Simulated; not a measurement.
**Ir: a two-dimensional strain map**

Aim: for Ir, strain the cell in the xy plane and along z independently.

Method: DFT PBE, scalar-relativistic, plane waves, PAW.

## (1) The system as given

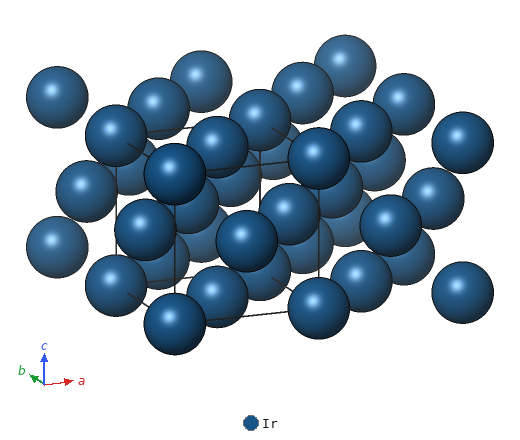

The starting structure, seen slightly off an axis (iridium blue). 2×2×1 cells are drawn. Atoms on the faces are drawn again on the opposite ones. The cell drawn here is the conventional one.

Coordinates:

```
CELL_PARAMETERS angstrom
0.00000 1.91970 1.91970
1.91970 0.00000 1.91970
1.91970 1.91970 0.00000
ATOMIC_POSITIONS crystal
Ir 0.00000 0.00000 0.00000
```

No relaxation comes first: the listed cell is the starting point.

## (2) The reference cell

Reference values: F = -11935.3023 eV; pressure 9.13 GPa; largest force 0.000 eV/Å; gap on the mesh none (metal). It was computed beforehand with the settings of the runs below.

## (3) Setting up a two-dimensional strain map

The cell is strained by p along both x and y and by q along z, with fractional coordinates fixed.

## (4) Point p = -0.080, q = -0.080

input.yaml

```yaml
crystal:
  lattice:
    - [0.0, 1.766124, 1.766124]
    - [1.766124, 0.0, 1.766124]
    - [1.766124, 1.766124, 0.0]
  atoms:
    - { symbol: Ir, position: [0.0, 0.0, 0.0] }
basis:
  ecutwfc: 420
kpoints:
  mp_grid: { grid: [22, 22, 22] }
hamiltonian:
  xc: pbe
scf:
  occupations: { method: gaussian, width: 0.15 }
output:
  forces: true
  stress: true
  eigenvalues: true
```

The run is started by

```console
> dft run input.yaml --threads 1 --pin off --max-ram 2560MiB --backend cpu --events-out ev --progress --plain --runs-dir out
```

What it wrote (excerpt; [...] marks lines left out):

```text
Warning: RAYON_NUM_THREADS=1 ignored (pool sized by the plan → 1); use --threads N
[...]
Pseudopotentials: kind: paw
Pseudopotential: Ir, paw, valence charge 17, recommended cutoff 420 eV (normal), Ir.paw
Functional definition: PBE
[...]
Crystal: 1 atoms, lattice volume = 11.018 Å³
Basis set: ecut = 420 eV, 181 PW (Γ), exchange–correlation on 36×36×36 points (8 copies of the dense FFT grid, shifted against one another)
Bands: 13, of which v1, the nominal top of the filled ones, is band 9 counted from 1 (8 counted from 0)
Symmetry: 48 space group operations
Space group: Fm-3m (ITA 225), of the structure as read, at distance tolerance 2.2e-5 Å
k-points: 328 of 10648
[...]
SCF converged after 6 iterations
Free energy (F): -11933.741269 eV
[...]
E sigma→0 (E₀):  -11933.737233 eV
Entropy (-TS):   -0.008071 eV (-8.071 meV/atom)
Fermi energy:    34.948061 eV
[...]
--- Forces (eV/Å), atoms counted from 1 ---
  atom   1  Ir     0.00000000     0.00000000     0.00000000
[...]
--- Stress (GPa, compression-positive) ---
      188.988204       0.000000      -0.000000
        0.000000     188.988204      -0.000000
       -0.000000      -0.000000     188.988204
  P = ⅓ Tr σ = 188.9882 GPa (1889.882 kbar)
--- Band table (eV; the first three rows and the last of 328) ---
  k-point 0: bands = ["-58.8132", "-14.9011", "-14.9011", "-14.9011", "21.0445", "29.3039", "29.3039", "29.3039", "33.2711", "33.2711", "47.4744", "54.4805", "54.4805"]
[...]
```

Wall time 5.6 s (1 thread of Intel Xeon Platinum 8259CL at 2.50GHz (Skylake/Cascade Lake), shared host); peak memory 0.38 GiB.

## (5) p = -0.080, q = 0.000

Edit input.yaml of step 4 so:

```diff
@@ -2,4 +2,4 @@
   lattice:
-    - [0.0, 1.766124, 1.766124]
-    - [1.766124, 0.0, 1.766124]
+    - [0.0, 1.766124, 1.9197]
+    - [1.766124, 0.0, 1.9197]
     - [1.766124, 1.766124, 0.0]
```

The run is started by

```console
> dft run input.yaml --threads 1 --pin off --max-ram 2560MiB --backend cpu --events-out ev --progress --plain --runs-dir out
```

What it wrote (excerpt; [...] marks lines left out):

```text
[...]
SCF converged after 6 iterations
Free energy (F): -11934.504990 eV
[...]
E sigma→0 (E₀):  -11934.500530 eV
Entropy (-TS):   -0.008922 eV (-8.922 meV/atom)
Fermi energy:    31.630605 eV
[...]
--- Forces (eV/Å), atoms counted from 1 ---
  atom   1  Ir     0.00000000     0.00000000    -0.00000000
[...]
--- Stress (GPa, compression-positive) ---
      126.910302       0.000000       0.000000
        0.000000     126.910302      -0.000000
        0.000000      -0.000000      75.446302
  P = ⅓ Tr σ = 109.7556 GPa (1097.556 kbar)
--- Band table (eV; the first three rows and the last of 834) ---
  k-point 0: bands = ["-61.7411", "-18.0668", "-17.9647", "-17.9647", "18.7194", "25.7906", "27.2114", "27.2114", "29.1291", "31.0956", "44.7673", "49.1182", "52.2408"]
[...]
```

It took 9.6 s on 1 thread of Intel Xeon Platinum 8259CL at 2.50GHz (Skylake/Cascade Lake), shared host; peak memory 0.43 GiB.

## (6) p = -0.080, q = 0.080

Edit input.yaml of step 5 so:

```diff
@@ -2,4 +2,4 @@
   lattice:
-    - [0.0, 1.766124, 1.9197]
-    - [1.766124, 0.0, 1.9197]
+    - [0.0, 1.766124, 2.073276]
+    - [1.766124, 0.0, 2.073276]
     - [1.766124, 1.766124, 0.0]
```

The run is started by

```console
> dft run input.yaml --threads 1 --pin off --max-ram 2560MiB --backend cpu --events-out ev --progress --plain --runs-dir out
```

What it wrote (excerpt; [...] marks lines left out):

```text
[...]
SCF converged after 6 iterations
Free energy (F): -11934.738232 eV
[...]
E sigma→0 (E₀):  -11934.733164 eV
Entropy (-TS):   -0.010136 eV (-10.136 meV/atom)
Fermi energy:    28.830685 eV
[...]
--- Forces (eV/Å), atoms counted from 1 ---
  atom   1  Ir     0.00000000     0.00000000     0.00000000
[...]
--- Stress (GPa, compression-positive) ---
       86.759305       0.000000       0.000000
        0.000000      86.759305       0.000000
        0.000000       0.000000       9.730526
  P = ⅓ Tr σ = 61.0830 GPa (610.830 kbar)
--- Band table (eV; the first three rows and the last of 834) ---
  k-point 0: bands = ["-64.2509", "-20.7336", "-20.5629", "-20.5629", "16.7814", "22.8621", "25.4685", "25.4685", "25.6303", "29.0650", "42.6175", "44.9848", "50.0964"]
[...]
```

Run time: 11 s. Hardware: 1 thread of Intel Xeon Platinum 8259CL at 2.50GHz (Skylake/Cascade Lake), shared host; peak memory 0.48 GiB.

## (7) At p = 0.000, q = -0.080

Edit input.yaml of step 6 so:

```diff
@@ -2,5 +2,5 @@
   lattice:
-    - [0.0, 1.766124, 2.073276]
-    - [1.766124, 0.0, 2.073276]
-    - [1.766124, 1.766124, 0.0]
+    - [0.0, 1.9197, 1.766124]
+    - [1.9197, 0.0, 1.766124]
+    - [1.9197, 1.9197, 0.0]
   atoms:
```

The run is started by

```console
> dft run input.yaml --threads 1 --pin off --max-ram 2560MiB --backend cpu --events-out ev --progress --plain --runs-dir out
```

What it wrote (excerpt; [...] marks lines left out):

```text
[...]
SCF converged after 6 iterations
Free energy (F): -11935.022188 eV
[...]
E sigma→0 (E₀):  -11935.016909 eV
Entropy (-TS):   -0.010558 eV (-10.558 meV/atom)
Fermi energy:    28.589842 eV
[...]
--- Forces (eV/Å), atoms counted from 1 ---
  atom   1  Ir     0.00000000     0.00000000    -0.00000000
[...]
--- Stress (GPa, compression-positive) ---
       38.907108       0.000000       0.000000
        0.000000      38.907108       0.000000
        0.000000       0.000000      75.203849
  P = ⅓ Tr σ = 51.0060 GPa (510.060 kbar)
--- Band table (eV; the first three rows and the last of 834) ---
  k-point 0: bands = ["-64.4819", "-20.8962", "-20.8962", "-20.8185", "16.6105", "23.9063", "23.9063", "25.0365", "26.4717", "27.9821", "42.0850", "46.9627", "46.9627"]
[...]
```

Run time: 8.8 s. Hardware: 1 thread of Intel Xeon Platinum 8259CL at 2.50GHz (Skylake/Cascade Lake), shared host; peak memory 0.47 GiB.

## (8) p = 0.000, q = 0.080

Edit input.yaml of step 7 so:

```diff
@@ -2,4 +2,4 @@
   lattice:
-    - [0.0, 1.9197, 1.766124]
-    - [1.9197, 0.0, 1.766124]
+    - [0.0, 1.9197, 2.073276]
+    - [1.9197, 0.0, 2.073276]
     - [1.9197, 1.9197, 0.0]
```

The run is started by

```console
> dft run input.yaml --threads 1 --pin off --max-ram 2560MiB --backend cpu --events-out ev --progress --plain --runs-dir out
```

What it wrote (excerpt; [...] marks lines left out):

```text
Warning: RAYON_NUM_THREADS=1 ignored (pool sized by the plan → 1); use --threads N
[...]
Pseudopotentials: kind: paw
Pseudopotential: Ir, paw, valence charge 17, recommended cutoff 420 eV (normal), Ir.paw
Functional definition: PBE
[...]
Crystal: 1 atoms, lattice volume = 15.281 Å³
Basis set: ecut = 420 eV, 299 PW (Γ), exchange–correlation on 40×40×40 points (8 copies of the dense FFT grid, shifted against one another)
[...]
--- Forces (eV/Å), atoms counted from 1 ---
  atom   1  Ir     0.00000000     0.00000000    -0.00000000
[...]
--- Stress (GPa, compression-positive) ---
       -6.788835       0.000000       0.000000
        0.000000      -6.788835       0.000000
        0.000000       0.000000     -30.306243
  P = ⅓ Tr σ = -14.6280 GPa (-146.280 kbar)
--- Band table (eV; the first three rows and the last of 834) ---
  k-point 0: bands = ["-69.2241", "-25.8171", "-25.7537", "-25.7537", "13.0977", "19.3609", "20.3218", "20.3218", "21.6937", "22.9353", "37.3163", "40.9742", "43.0272"]
[...]
```

Wall time 13 s (1 thread of Intel Xeon Platinum 8259CL at 2.50GHz (Skylake/Cascade Lake), shared host); peak memory 0.49 GiB.

## (9) At p = 0.080, q = -0.080

Edit input.yaml of step 8 so:

```diff
@@ -2,5 +2,5 @@
   lattice:
-    - [0.0, 1.9197, 2.073276]
-    - [1.9197, 0.0, 2.073276]
-    - [1.9197, 1.9197, 0.0]
+    - [0.0, 2.073276, 1.766124]
+    - [2.073276, 0.0, 1.766124]
+    - [2.073276, 2.073276, 0.0]
   atoms:
@@ -19 +19,5 @@
   eigenvalues: true
+  write_density: true
+  write_potential: true
+  elf: true
+  volumetric_format: npy
```

The run is started by

```console
> dft run input.yaml --threads 1 --pin off --max-ram 2560MiB --backend cpu --events-out ev --progress --plain --runs-dir out
```

What it wrote (excerpt; [...] marks lines left out):

```text
[...]
SCF converged after 6 iterations
Free energy (F): -11935.059567 eV
[...]
E sigma→0 (E₀):  -11935.052172 eV
Entropy (-TS):   -0.014792 eV (-14.792 meV/atom)
Fermi energy:    23.534548 eV
[...]
--- Forces (eV/Å), atoms counted from 1 ---
  atom   1  Ir    -0.00000000     0.00000000    -0.00000000
[...]
--- Stress (GPa, compression-positive) ---
      -22.857160       0.000000       0.000000
        0.000000     -22.857160       0.000000
        0.000000       0.000000      15.943157
  P = ⅓ Tr σ = -9.9237 GPa (-99.237 kbar)
--- Band table (eV; the first three rows and the last of 834) ---
  k-point 0: bands = ["-68.9972", "-25.5893", "-25.5893", "-25.4636", "13.2312", "19.7632", "19.7632", "21.2950", "21.4064", "23.3738", "37.8458", "41.0570", "41.0570"]
[...]
```

Run time: 14 s. Hardware: 1 thread of Intel Xeon Platinum 8259CL at 2.50GHz (Skylake/Cascade Lake), shared host; peak memory 0.49 GiB.

The maps below are laid out on this run's own conventional cell (a, b, c = 2.932, 2.932, 3.532 Å).

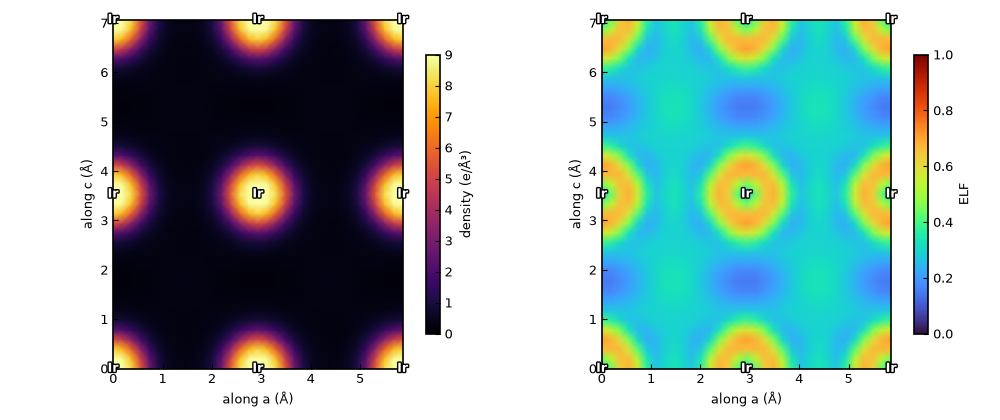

Density (left) and ELF (right) in a lattice plane of the grid's cell (edges 2.93 and 3.53 Å, at 0.000 of the third edge), which holds Ir. Only atoms in the plane are labelled. Both are smooth fields of the valence electrons: close to the nuclei they are not physical.

## (10) p = 0.080, q = 0.000

input.yaml

```yaml
crystal:
  lattice:
    - [0.0, 2.073276, 1.9197]
    - [2.073276, 0.0, 1.9197]
    - [2.073276, 2.073276, 0.0]
  atoms:
    - { symbol: Ir, position: [0.0, 0.0, 0.0] }
basis:
  ecutwfc: 420
kpoints:
  mp_grid: { grid: [22, 22, 22] }
hamiltonian:
  xc: pbe
scf:
  occupations: { method: gaussian, width: 0.15 }
output:
  forces: true
  stress: true
  eigenvalues: true
```

The run is started by

```console
> dft run input.yaml --threads 1 --pin off --max-ram 2560MiB --backend cpu --events-out ev --progress --plain --runs-dir out
```

What it wrote (excerpt; [...] marks lines left out):

```text
[...]
SCF converged after 6 iterations
Free energy (F): -11935.035511 eV
[...]
E sigma→0 (E₀):  -11935.027834 eV
Entropy (-TS):   -0.015354 eV (-15.354 meV/atom)
Fermi energy:    21.155139 eV
[...]
--- Forces (eV/Å), atoms counted from 1 ---
  atom   1  Ir    -0.00000000     0.00000000     0.00000000
[...]
--- Stress (GPa, compression-positive) ---
      -37.027505       0.000000       0.000000
        0.000000     -37.027505       0.000000
        0.000000       0.000000     -19.604058
  P = ⅓ Tr σ = -31.2197 GPa (-312.197 kbar)
--- Band table (eV; the first three rows and the last of 834) ---
  k-point 0: bands = ["-71.2524", "-27.8762", "-27.8762", "-27.8185", "11.6292", "17.9043", "17.9043", "18.6711", "19.7018", "20.6823", "35.2265", "39.1817", "39.1817"]
[...]
```

Run time: 15 s. Hardware: 1 thread of Intel Xeon Platinum 8259CL at 2.50GHz (Skylake/Cascade Lake), shared host; peak memory 0.49 GiB.

## (11) p = 0.080, q = 0.080

Edit input.yaml of step 10 so:

```diff
@@ -2,4 +2,4 @@
   lattice:
-    - [0.0, 2.073276, 1.9197]
-    - [2.073276, 0.0, 1.9197]
+    - [0.0, 2.073276, 2.073276]
+    - [2.073276, 0.0, 2.073276]
     - [2.073276, 2.073276, 0.0]
```

The run is started by

```console
> dft run input.yaml --threads 1 --pin off --max-ram 2560MiB --backend cpu --events-out ev --progress --plain --runs-dir out
```

What it wrote (excerpt; [...] marks lines left out):

```text
Warning: RAYON_NUM_THREADS=1 ignored (pool sized by the plan → 1); use --threads N
[...]
Pseudopotentials: kind: paw
Pseudopotential: Ir, paw, valence charge 17, recommended cutoff 420 eV (normal), Ir.paw
Functional definition: PBE
[...]
Crystal: 1 atoms, lattice volume = 17.824 Å³
Basis set: ecut = 420 eV, 339 PW (Γ), exchange–correlation on 40×40×40 points (8 copies of the dense FFT grid, shifted against one another)
[...]
--- Forces (eV/Å), atoms counted from 1 ---
  atom   1  Ir    -0.00000000    -0.00000000    -0.00000000
[...]
--- Stress (GPa, compression-positive) ---
      -41.836240      -0.000000      -0.000000
       -0.000000     -41.836240      -0.000000
        0.000000      -0.000000     -41.836240
  P = ⅓ Tr σ = -41.8362 GPa (-418.362 kbar)
--- Band table (eV; the first three rows and the last of 328) ---
  k-point 0: bands = ["-73.1418", "-29.7882", "-29.7882", "-29.7882", "10.2837", "16.4065", "16.4065", "16.4065", "18.2629", "18.2629", "33.1537", "37.4281", "37.4281"]
[...]
```

Wall time 4.6 s (1 thread of Intel Xeon Platinum 8259CL at 2.50GHz (Skylake/Cascade Lake), shared host); peak memory 0.4 GiB.

## (12) Point p = -0.080, q = -0.040

Edit input.yaml of step 11 so:

```diff
@@ -2,5 +2,5 @@
   lattice:
-    - [0.0, 2.073276, 2.073276]
-    - [2.073276, 0.0, 2.073276]
-    - [2.073276, 2.073276, 0.0]
+    - [0.0, 1.766124, 1.842912]
+    - [1.766124, 0.0, 1.842912]
+    - [1.766124, 1.766124, 0.0]
   atoms:
```

The run is started by

```console
> dft run input.yaml --threads 1 --pin off --max-ram 2560MiB --backend cpu --events-out ev --progress --plain --runs-dir out
```

What it wrote (excerpt; [...] marks lines left out):

```text
[...]
SCF converged after 6 iterations
Free energy (F): -11934.207908 eV
[...]
E sigma→0 (E₀):  -11934.203578 eV
Entropy (-TS):   -0.008661 eV (-8.661 meV/atom)
Fermi energy:    33.228195 eV
[...]
--- Forces (eV/Å), atoms counted from 1 ---
  atom   1  Ir     0.00000000     0.00000000    -0.00000000
[...]
--- Stress (GPa, compression-positive) ---
      154.250537       0.000000       0.000000
        0.000000     154.250537       0.000000
        0.000000       0.000000     125.444281
  P = ⅓ Tr σ = 144.6485 GPa (1446.485 kbar)
--- Band table (eV; the first three rows and the last of 834) ---
  k-point 0: bands = ["-60.3338", "-16.5510", "-16.4981", "-16.4981", "19.8270", "27.4635", "28.2054", "28.2054", "31.1203", "32.1649", "46.0392", "51.6075", "53.3434"]
[...]
```

It took 10 s on 1 thread of Intel Xeon Platinum 8259CL at 2.50GHz (Skylake/Cascade Lake), shared host; peak memory 0.46 GiB.

## (13) p = -0.080, q = 0.040

Edit input.yaml of step 12 so:

```diff
@@ -2,4 +2,4 @@
   lattice:
-    - [0.0, 1.766124, 1.842912]
-    - [1.766124, 0.0, 1.842912]
+    - [0.0, 1.766124, 1.996488]
+    - [1.766124, 0.0, 1.996488]
     - [1.766124, 1.766124, 0.0]
```

The run is started by

```console
> dft run input.yaml --threads 1 --pin off --max-ram 2560MiB --backend cpu --events-out ev --progress --plain --runs-dir out
```

What it wrote (excerpt; [...] marks lines left out):

```text
[...]
SCF converged after 6 iterations
Free energy (F): -11934.670590 eV
[...]
E sigma→0 (E₀):  -11934.666160 eV
Entropy (-TS):   -0.008860 eV (-8.860 meV/atom)
Fermi energy:    30.172989 eV
[...]
--- Forces (eV/Å), atoms counted from 1 ---
  atom   1  Ir     0.00000000     0.00000000     0.00000000
[...]
--- Stress (GPa, compression-positive) ---
      105.001028       0.000000       0.000000
        0.000000     105.001028       0.000000
        0.000000       0.000000      37.167801
  P = ⅓ Tr σ = 82.3900 GPa (823.900 kbar)
--- Band table (eV; the first three rows and the last of 834) ---
  k-point 0: bands = ["-63.0433", "-19.4577", "-19.3145", "-19.3145", "17.7083", "24.2633", "26.3043", "26.3043", "27.3008", "30.0633", "43.6334", "46.9324", "51.1610"]
[...]
```

Wall time 10 s (1 thread of Intel Xeon Platinum 8259CL at 2.50GHz (Skylake/Cascade Lake), shared host); peak memory 0.47 GiB.

## (14) p = -0.040, q = -0.080

Edit input.yaml of step 13 so:

```diff
@@ -2,5 +2,5 @@
   lattice:
-    - [0.0, 1.766124, 1.996488]
-    - [1.766124, 0.0, 1.996488]
-    - [1.766124, 1.766124, 0.0]
+    - [0.0, 1.842912, 1.766124]
+    - [1.842912, 0.0, 1.766124]
+    - [1.842912, 1.842912, 0.0]
   atoms:
@@ -19 +19,5 @@
   eigenvalues: true
+  write_density: true
+  write_potential: true
+  elf: true
+  volumetric_format: npy
```

The run is started by

```console
> dft run input.yaml --threads 1 --pin off --max-ram 2560MiB --backend cpu --events-out ev --progress --plain --runs-dir out
```

What it wrote (excerpt; [...] marks lines left out):

```text
[...]
SCF converged after 6 iterations
Free energy (F): -11934.599205 eV
[...]
E sigma→0 (E₀):  -11934.594606 eV
Entropy (-TS):   -0.009198 eV (-9.198 meV/atom)
Fermi energy:    31.581062 eV
[...]
--- Forces (eV/Å), atoms counted from 1 ---
  atom   1  Ir     0.00000000     0.00000000     0.00000000
[...]
--- Stress (GPa, compression-positive) ---
       98.568612       0.000000       0.000000
        0.000000      98.568612       0.000000
        0.000000       0.000000     122.463468
  P = ⅓ Tr σ = 106.5336 GPa (1065.336 kbar)
--- Band table (eV; the first three rows and the last of 834) ---
  k-point 0: bands = ["-61.8088", "-18.0866", "-18.0866", "-18.0429", "18.6694", "26.4194", "26.4194", "27.0817", "29.6331", "30.5443", "44.6113", "50.4869", "50.4869"]
[...]
```

It took 17 s on 1 thread of Intel Xeon Platinum 8259CL at 2.50GHz (Skylake/Cascade Lake), shared host; peak memory 0.47 GiB.

Axes a, b and c in the maps are those of this run's conventional cell (a, b, c = 2.606, 2.606, 3.532 Å).

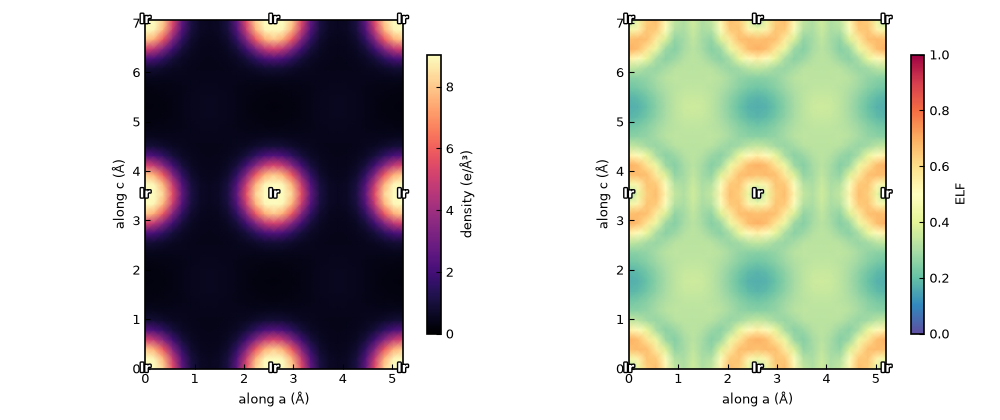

Density (left) and ELF (right) in a lattice plane of the grid's cell (edges 2.61 and 3.53 Å, at 0.000 of the third edge), which holds Ir. Only atoms in the plane are labelled. Both are smooth fields of the valence electrons: close to the nuclei they are not physical.

## (15) At p = -0.040, q = 0.000

Edit input.yaml of step 14 so:

```diff
@@ -2,4 +2,4 @@
   lattice:
-    - [0.0, 1.842912, 1.766124]
-    - [1.842912, 0.0, 1.766124]
+    - [0.0, 1.842912, 1.9197]
+    - [1.842912, 0.0, 1.9197]
     - [1.842912, 1.842912, 0.0]
```

The run is started by

```console
> dft run input.yaml --threads 1 --pin off --max-ram 2560MiB --backend cpu --events-out ev --progress --plain --runs-dir out
```

What it wrote (excerpt; [...] marks lines left out):

```text
[...]
SCF converged after 6 iterations
Free energy (F): -11935.092038 eV
[...]
E sigma→0 (E₀):  -11935.086734 eV
Entropy (-TS):   -0.010609 eV (-10.609 meV/atom)
Fermi energy:    28.544175 eV
[...]
--- Forces (eV/Å), atoms counted from 1 ---
  atom   1  Ir     0.00000000     0.00000000    -0.00000000
[...]
--- Stress (GPa, compression-positive) ---
       55.391517       0.000000       0.000000
        0.000000      55.391517       0.000000
        0.000000       0.000000      35.610591
  P = ⅓ Tr σ = 48.7979 GPa (487.979 kbar)
--- Band table (eV; the first three rows and the last of 834) ---
  k-point 0: bands = ["-64.5501", "-20.9685", "-20.9263", "-20.9263", "16.5668", "23.7797", "24.3894", "24.3894", "26.8090", "27.6357", "41.9291", "46.9495", "48.3644"]
[...]
```

Run time: 16 s. Hardware: 1 thread of Intel Xeon Platinum 8259CL at 2.50GHz (Skylake/Cascade Lake), shared host; peak memory 0.47 GiB.

Axes a, b and c in the maps are those of this run's conventional cell (a, b, c = 2.606, 2.606, 3.839 Å).

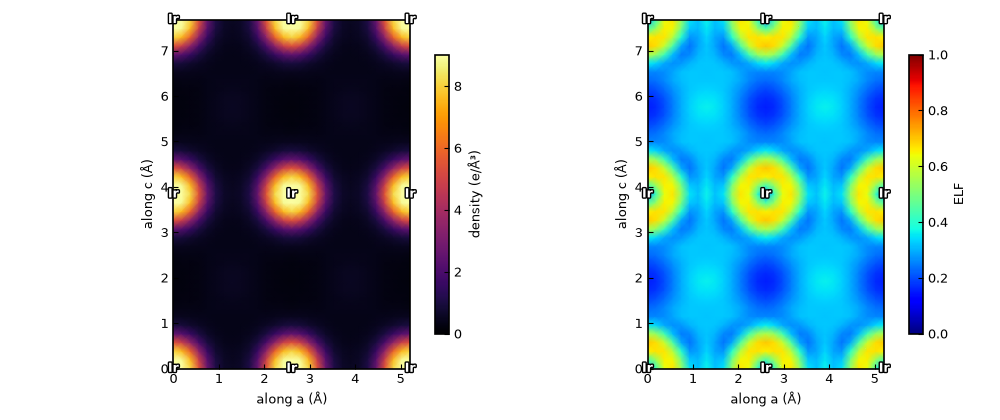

Density (left) and ELF (right) in a lattice plane of the grid's cell (edges 2.61 and 3.84 Å, at 0.000 of the third edge), which holds Ir. Only atoms in the plane are labelled. Both are smooth fields of the valence electrons: close to the nuclei they are not physical.

[end of part 1 of 2]
